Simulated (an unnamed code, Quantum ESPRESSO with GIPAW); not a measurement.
# K₃YF₆: the ³⁹K central transition at 11.7 and 23.5 T

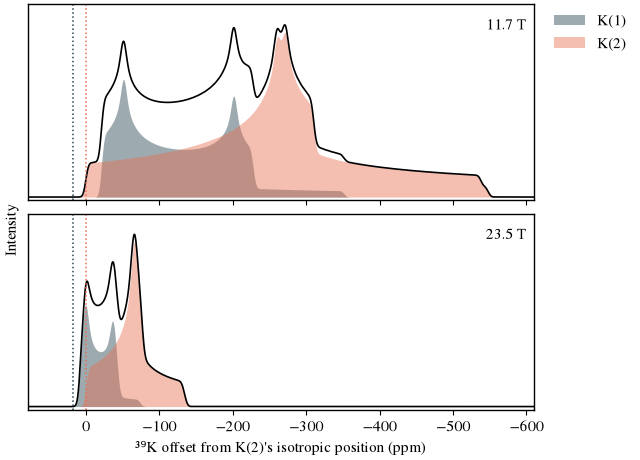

K₃YF₆, monoclinic, space group P2₁/c (No. 14). GIPAW with PBEsol, as programmed for Quantum ESPRESSO, gave the shielding tensors, after the atoms had been relaxed in the given cell. The field gradients at the nuclei come from a PBEsol calculation by the unnamed code on the same atoms. ³⁹K has spin 3/2. Drawn is its central transition under fast spinning, to second order in the quadrupolar coupling, with 6.9 ppm of broadening; dotted lines mark the isotropic shifts.

```
site                 neighbours  atoms in the computed cell  offset (ppm)  C_Q (MHz)     η
K(1)    six F at 2.56 to 2.65 Å                           2          17.2       1.79  0.14
K(2)  seven F at 2.62 to 3.08 Å                           4           0.0       2.03  0.96
```

Each site gives one such line: its steps and horns come from crystallites in all orientations, not from several sites. The second-order effect pulls the line to the right of its isotropic position, the centre of gravity of K(2) by 248.3 ppm at 11.7 T and by 61.5 ppm at 23.5 T. In ppm it falls with the square of the field, so the width shrinks by the same factor, 4.0.

Measured cost of this study's runs, whether or not they are used above (PBEsol, K3YF6, 20 atoms), on shared hosts:

| program | run | k-mesh | cutoff | hardware | wall time |
| --- | --- | --- | --- | --- | --- |
| unnamed code | SCF and fields at the nuclei | 4×3×2 | 420 eV | 8 threads of Arm Neoverse V2 | 2.7 s |

Each time is that of one step. Some steps read the files of earlier runs, which need not all be listed here.

[This study's Quantum ESPRESSO runs used a patched development version (8.0dev).]
